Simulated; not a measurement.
# As₂S₃ monolayer: how its atoms lie

As₂S₃ monolayer; a = 8.587 Å and b = 5.870 Å in the plane. This is the relaxed structure, by PBE with D3(BJ) dispersion.

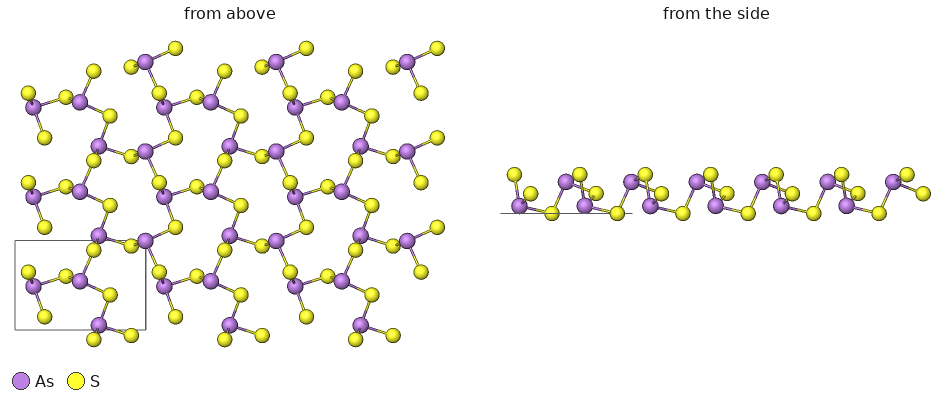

From bottom to top the planes hold S, As, S, As, S, and the layer measures 2.56 Å from the lowest to the highest nuclei. Each As has three S neighbours, 2.28–2.30 Å away.

Run time: 3.3 min on 4 threads of Intel Xeon Platinum 8259CL at 2.50GHz (Skylake/Cascade Lake), shared host (cell relaxation, PBE-D3(BJ), As2S3, 10 atoms, k-mesh 4×6×1, cutoff 420 eV).
